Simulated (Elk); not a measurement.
# NiI2: which magnetic order is lowest, part 2 of 2

Aim: find out whether NiI2 carries moments, and which collinear order costs least.

Elk 11.2.3 (patched build); PBE with U = 6.00 eV on Ni d; all-electron APW+lo, Dirac cores, scalar-relativistic bands.

So far. Step 2 (Order 1, typed as ferro +): After 38 cycles the largest moment stands at 1.59 μB.

The database entry behind the starting cell differs from later determinations by our own check (an axis about 0.9 % short against later determinations), so it need not match the best structure at ambient conditions.

## Step 3: Start 2: antiferro q=(0,0,1/2) +-

Another pattern of signs weighs the neighbour shells otherwise.

This order needs a doubled cell of 6 atoms. Its mesh is chosen so that both cells sample the same points.

Input file elk.in:

```
tasks
  0

xctype
  20

rgkmax
  7.0

nempty
  8

swidth
  0.001837

reducebf
  0.6

epsengy
  1e-05

maxscl
  100

lmaxi
  3

lmaxo
  10

lmaxapw
  10

spinpol
  .true.

sppath
  './'

avec
  3.67740703852 2.12315194353 12.36762757703
  -3.67740703852 2.12315194353 12.36762757703
  0.00000000000 -8.49260777449 24.73525515406

atoms
  2
  'Ni.in'
  2
  0.0000000000 0.0000000000 0.0000000000   0.000000 0.000000 -0.200000
  0.0000000000 0.0000000000 0.5000000000   0.000000 0.000000 0.200000
  'I.in'
  4
  0.2500000000 0.2500000000 0.1250000000   0.000000 0.000000 0.000000
  0.2500000000 0.2500000000 0.6250000000   0.000000 0.000000 0.000000
  0.7500000000 0.7500000000 0.3750000000   0.000000 0.000000 0.000000
  0.7500000000 0.7500000000 0.8750000000   0.000000 0.000000 0.000000

ngridk
  8 8 4

dft+u
  1 1
  1 2 0.220496 0.000000
```

Run with:

```console
> OMP_NUM_THREADS=16 elk
```

Numbers of over 12 decimals in the logs are rounded to 6 here.

The program printed:

```text
Warning(init1): few empty states an atom for a second variation :    8.000000000
 they are its basis, with spin, DFT+U, afieldc (12 by default), in Hartree-Fock and RDMFT; 30 and more for pressures
Warning(linengy): could not find 2 linearisation energies in s.c. loop 7
Warning(gndstate): core states of species 1 leak from the muffin-tin :   0.2662627152E-03
Warning(gndstate): core states of species 2 leak from the muffin-tin :   0.2004280946E-03

--- INFO.OUT ---
┌─────────────────────────┐
│ Elk code version 11.2.3 │
└─────────────────────────┘

All units are atomic (Hartree, Bohr, etc.)

┌─────────────────────────────────────────────────┐
│ Ground-state run starting from atomic densities │
└─────────────────────────────────────────────────┘

Lattice vectors :
   3.677407039       2.123151944       12.36762758
  -3.677407039       2.123151944       12.36762758
   0.000000000      -8.492607774       24.73525515

Species : 1 (Ni)
 parameters loaded from : Ni.in
 name : nickel
 nuclear charge    :   -28.00000000
 electronic charge :    28.00000000
 atomic mass :    106991.5231
 muffin-tin radius :    2.400000000
 number of radial points in muffin-tin :    993
 inner part over the whole radius :   0.9944305101E-02
 number on inner part of muffin-tin    :    701
 approximate nuclear radius :   0.7325707712E-04
 number of mesh points to nuclear radius :    335
 atomic positions (lattice), magnetic fields (Cartesian) :
  1 :   0.00000000  0.00000000  0.00000000    0.00000000  0.00000000 -0.20000000
  2 :   0.00000000  0.00000000  0.50000000    0.00000000  0.00000000  0.20000000

Species : 2 (I)
 parameters loaded from : I.in
 name : iodine
 nuclear charge    :   -53.00000000
 electronic charge :    53.00000000
 atomic mass :    231332.6972
 muffin-tin radius :    2.600000000
 number of radial points in muffin-tin :   1193
 inner part over the whole radius :   0.9964907323E-02
 number on inner part of muffin-tin    :    851
 approximate nuclear radius :   0.9002358621E-04
 number of mesh points to nuclear radius :    431
 atomic positions (lattice), magnetic fields (Cartesian) :
  1 :   0.25000000  0.25000000  0.12500000    0.00000000  0.00000000  0.00000000
  2 :   0.25000000  0.25000000 -0.37500000    0.00000000  0.00000000  0.00000000
  3 :  -0.25000000 -0.25000000  0.37500000    0.00000000  0.00000000  0.00000000
  4 :  -0.25000000 -0.25000000 -0.12500000    0.00000000  0.00000000  0.00000000

Total number of atoms per unit cell :    6
Total muffin-tin volume :    410.3003781
 ratio of muffin-tin to unit cell volume :   0.3540882322

Spin treatment :
 spin-polarised
 global magnetic field (Cartesian) :    0.000000000       0.000000000       0.000000000
 collinear magnetisation in z-direction

Number of Bravais lattice symmetries :    4
Number of crystal symmetries         :    8
Crystal has inversion symmetry
Real symmetric eigensolver will be used

k-point grid :      8     8     4
k-point offset :    0.000000000       0.000000000       0.000000000
k-point set is reduced with full crystal symmetry group
Total number of k-points :       78

Muffin-tin radius times maximum |G+k| :    7.000000000
 using average radius
Maximum |G+k| for APW functions       :    2.763157895
Maximum (1/2)|G+k|²                   :    3.817520776
Maximum |G| for potential and density :    12.00000000
Constant for pseudocharge density :    8
 order of it for each species :   15  15
 order of it for pair densities of each species (exact exchange by exxq0 0: 19) :    8  10
Radial integration step length :    1

G-vector grid sizes :     50    50   100
Number of G-vectors :    33659

Maximum angular momentum used for
 APW functions            :   10
 outer part of muffin-tin :   10
 inner part of muffin-tin :    3

Number of empty states         :     48
Total number of valence states :    198
Total number of core states    :    168

Third-order local-orbitals added for an l without core states : T
Total number of local-orbitals :    104

Exchange-correlation functional :     20     0     0
 Perdew-Burke-Ernzerhof, Phys. Rev. Lett. 77, 3865 (1996)
 gradient requirement :    1
 generalised gradient approximation (GGA)

DFT+U calculation
 fully localised limit (FLL)
 see Phys. Rev. B 52, R5467 (1995)
 species : 1 (Ni), l = 2, U =   0.22049600, J =   0.00000000

Smearing type :    3
 Fermi-Dirac
Smearing width :   0.1837000000E-02
Effective electronic temperature (K) :    580.0787206

Mixing type :    3
 Broyden mixing, J. Phys. A: Math. Gen. 17, L317 (1984)

Kohn-Sham potential initialised from atomic data

┌──────────────────────────────┐
│ Self-consistent loop started │
└──────────────────────────────┘

┌─────────────────┐
│ Loop number : 1 │
└─────────────────┘

Energies :
 Fermi                       :     0.20998849403765E-01
 sum of occupied eigenvalues :     -19138.923920009
 electron kinetic            :      33282.314904002
 core electron kinetic       :      32197.199178807
 Coulomb                     :     -63946.285065539
 Coulomb potential           :     -51250.945826116
 nuclear-nuclear             :     -2992.6116421764
 electron-nuclear            :     -70711.557317059
 Hartree                     :      9757.8838936961
 Madelung                    :     -38320.812152482
 xc potential                :     -1170.2088048944
 xc effective B-field        :    -0.27373601103362E-01
 external B-field            :      0.000000
 exchange                    :     -841.03365733380
 correlation                 :     -14.163635818211
 DFT+U                       :      1.817840
 electron entropic           :    -0.14873772694873E-02
 total energy                :     -31517.351101890
 (external B-field energy excluded from total)

Density of states at Fermi energy :    130.5867124
 (states/Hartree/unit cell)

Estimated indirect band gap :   0.3182249856E-03
 from k-point 16 to k-point 57
Estimated direct band gap   :   0.1624625616E-02
 at k-point 30

Charges :
 core                        :    168.0000000
 valence                     :    100.0000000
 interstitial                :    10.31521460
 muffin-tins (core leakage)
  species : 1 (Ni)
   atom 1                    :    27.79605478     (  0.2569412073E-03)
   atom 2                    :    27.79605478     (  0.2569412073E-03)
  species : 2 (I)
   atom 1                    :    50.52316896     (  0.2023069891E-03)
   atom 2                    :    50.52316896     (  0.2023069891E-03)
   atom 3                    :    50.52316896     (  0.2023069891E-03)
   atom 4                    :    50.52316896     (  0.2023069891E-03)
 total in muffin-tins        :    257.6847854
 total calculated charge     :    267.9986722
 total charge                :    268.0000000
 error                       :   0.1327806555E-02

Moments :
 interstitial                :   0.2366510359E-16
 muffin-tins
  species : 1 (Ni)
   atom 1                    :   0.6585293799
   atom 2                    :  -0.6585293799
  species : 2 (I)
   atom 1                    :   0.5887879932E-01
   atom 2                    :  -0.5887879932E-01
   atom 3                    :  -0.5887879932E-01
   atom 4                    :   0.5887879932E-01
 total in muffin-tins        :    0.000000000
 total moment                :   0.2366510359E-16

[... earlier loops left out ...]

┌──────────────────┐
│ Loop number : 54 │
└──────────────────┘

Energies :
 Fermi                       :     0.178901
 sum of occupied eigenvalues :     -19104.022002809
 electron kinetic            :      33270.896419693
 core electron kinetic       :      32195.698443677
 Coulomb                     :     -63936.398324440
 Coulomb potential           :     -51260.972821602
 nuclear-nuclear             :     -2992.6116421764
 electron-nuclear            :     -70681.001377227
 Hartree                     :      9737.2146949633
 Madelung                    :     -38305.911913639
 xc potential                :     -1113.7687777732
 xc effective B-field        :    -0.176823
 external B-field            :      0.000000
 exchange                    :     -839.78410042205
 correlation                 :     -14.129941345531
 DFT+U                       :      1.659805
 electron entropic           :    -0.15171709122663E-08
 total energy                :     -31517.756141975
 (external B-field energy excluded from total)

Density of states at Fermi energy :   0.2498346897E-04
 (states/Hartree/unit cell)

Estimated indirect band gap :   0.5741954309E-01
 from k-point 48 to k-point 62
Estimated direct band gap   :   0.6220564024E-01
 at k-point 78

Charges :
 core                        :    168.0000000
 valence                     :    100.0000000
 interstitial                :    10.48930168
 muffin-tins (core leakage)
  species : 1 (Ni)
   atom 1                    :    26.83007607     (  0.2662627152E-03)
   atom 2                    :    26.83007607     (  0.2662627152E-03)
  species : 2 (I)
   atom 1                    :    50.96263654     (  0.2004280946E-03)
   atom 2                    :    50.96263654     (  0.2004280946E-03)
   atom 3                    :    50.96263654     (  0.2004280946E-03)
   atom 4                    :    50.96263654     (  0.2004280946E-03)
 total in muffin-tins        :    257.5106983
 total calculated charge     :    267.9986598
 total charge                :    268.0000000
 error                       :   0.1340244352E-02

Moments :
 interstitial                :  -0.2477037706E-16
 muffin-tins
  species : 1 (Ni)
   atom 1                    :   -1.586251415
   atom 2                    :    1.586251415
  species : 2 (I)
   atom 1                    :  -0.4652799227E-01
   atom 2                    :   0.4652799227E-01
   atom 3                    :   0.4652799227E-01
   atom 4                    :  -0.4652799227E-01
 total in muffin-tins        :    0.000000000
 total moment                :  -0.2477037706E-16

┌──────────────────────────────┐
│ Self-consistent loop stopped │
└──────────────────────────────┘

Warning : core states of species 1 leak from the muffin-tin :   0.2662627152E-03

Warning : core states of species 2 leak from the muffin-tin :   0.2004280946E-03

Wrote STATE.OUT
```

Wall time 44 min (16 threads of Arm Neoverse V2, shared host); peak memory 3.7 GiB; 8.6 h of CPU time.

Spin moment in the muffin-tin sphere by atom:

| atom | spin moment in the muffin-tin sphere (μB) |
| --- | --- |
| Ni1 | -1.59 |
| Ni2 | 1.59 |
| I3 | -0.05 |
| I4 | 0.05 |
| I5 | 0.05 |
| I6 | -0.05 |

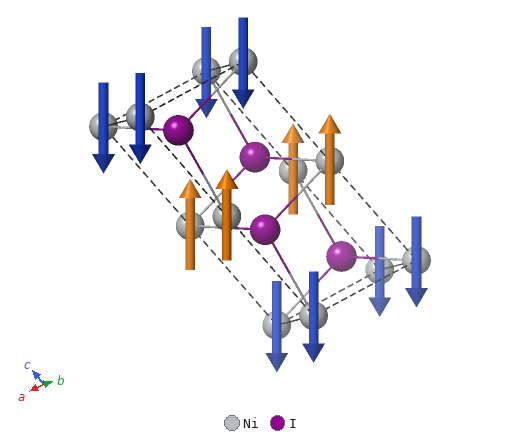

Spin moment in the muffin-tin sphere as arrows, the longest 1.59 μB. Up and down stand for the sign. Arrows give size and sign along the axis of quantisation, drawn up and down the page. The two directions have two colours. Bonds to atoms that aren't drawn are left out. Some periodic images of atoms are drawn too.

This step gave:

* density of states at the Fermi level: 9.18e-7 states/eV/cell
* moment between the spheres: 0 μB
* magnetization: 0 μB
* final state: antiferromagnetic

The seeded moments ended reversed as a whole, which leaves the pattern as it was.

It lies 1.54 meV a seeded atom over the first start, and its largest moment is 1.59 μB against 1.59 μB.

## Step 4: Start 3: no spin polarisation

This run holds no moments, which gives a state to set the others against.

Input file elk.in:

```
tasks
  0

xctype
  20

rgkmax
  7.0

nempty
  8

swidth
  0.001837

epsengy
  1e-05

maxscl
  100

lmaxi
  3

lmaxo
  10

lmaxapw
  10

sppath
  './'

avec
  3.67740703852 2.12315194353 12.36762757703
  -3.67740703852 2.12315194353 12.36762757703
  0.00000000000 -4.24630388725 12.36762757703

atoms
  2
  'Ni.in'
  1
  0.0000000000 0.0000000000 0.0000000000   0.000000 0.000000 0.000000
  'I.in'
  2
  0.2500000000 0.2500000000 0.2500000000   0.000000 0.000000 0.000000
  0.7500000000 0.7500000000 0.7500000000   0.000000 0.000000 0.000000

ngridk
  8 8 8

dft+u
  1 1
  1 2 0.220496 0.000000
```

Run with:

```console
> OMP_NUM_THREADS=16 elk
```

The program printed:

```text
Warning(init1): few empty states an atom for a second variation :    8.000000000
 they are its basis, with spin, DFT+U, afieldc (12 by default), in Hartree-Fock and RDMFT; 30 and more for pressures
Warning(gndstate): core states of species 1 leak from the muffin-tin :   0.2869912996E-03
Warning(gndstate): core states of species 2 leak from the muffin-tin :   0.1983651363E-03

--- INFO.OUT ---
┌─────────────────────────┐
│ Elk code version 11.2.3 │
└─────────────────────────┘

All units are atomic (Hartree, Bohr, etc.)

[...]
species : 2 (I)
   atom 1                    :    50.86950484     (  0.1983651363E-03)
   atom 2                    :    50.86950484     (  0.1983651363E-03)
 total in muffin-tins        :    128.8066275
 total calculated charge     :    133.9993130
 total charge                :    134.0000000
 error                       :   0.6870049091E-03

┌──────────────────────────────┐
│ Self-consistent loop stopped │
└──────────────────────────────┘

Warning : core states of species 1 leak from the muffin-tin :   0.2869912996E-03

Warning : core states of species 2 leak from the muffin-tin :   0.1983651363E-03

Wrote STATE.OUT

[key lines of the parts left out:]
total energy                :     -15758.815780161
```

Elapsed: 62 s, on 16 threads; peak memory 1.3 GiB.

Read from the output:

| Item | Value |
| --- | --- |
| density of states at the Fermi level | 5.716 states/eV/cell |
| final state | non-magnetic (no spin polarisation) |

It lies 1697 meV a seeded atom over the first start.

## Step 5: Ranking

These are free energies at a smearing of 0.05 eV, so its entropy term is in the differences. They are divided by the number of seeded atoms, so that cells of unlike size compare. Wavevectors q in the names are fractions of the reciprocal vectors of the first run's cell.

Orders:

| start | final state | typed order kept | energy over the lowest (meV a seeded atom) | largest sphere moment (μB) | net moment (μB a primitive cell) | DOS at the Fermi level (states/eV a primitive cell) | mesh matched | CPU time (s) |
| --- | --- | --- | --- | --- | --- | --- | --- | --- |
| ferro + | ferromagnetic | yes | 0 | 1.588 | 2 | 0 | yes | 4146 |
| antiferro q=(0,0,1/2) +- | antiferromagnetic | yes | 1.54 | 1.586 | 0 | 0 | yes | 30897 |
| no spin polarisation | non-magnetic | - | 1697 | 0 | 0 | 5.716 | yes | 656.2 |

## Step 6: Results

| Property | Result |
| --- | --- |
| lowest state found | ferromagnetic (typed ferro +) |
| largest site moment | 1.59 μB |
| next state | antiferromagnetic, 1.54 meV a seeded atom higher |
| run without spin seeds, over the lowest | 1697 meV a seeded atom |

**Reading.** The lowest state found is ferromagnetic, reached from the start ferro +, with moments up to 1.59 μB. The two lowest states lie so close that the mesh, the functional or spin–orbit coupling could swap them. Under a U a spinless open shell is left with part-filled orbitals, which the U penalises, so its energy is no clean measure of what the moments gain. This is the lowest of 3 finished starts, no proof of the ground state.

[Logs and program files are shortened in this print: banners, set-up blocks, solver, clock and traceback lines can be left out without a mark of their own.]

[Logs are printed without paths, hosts, clocks, repeated set-up lines and the standing remarks that a program may print on its own settings, such as how far it seeks lower states.]

[Hosts, paths, dates, database ids (printed as entryN), source tags and the programs' standing remarks are cut or masked in the printed files.]

[Where a cell is said to come from a database of computed structures, the database is the Materials Project.]
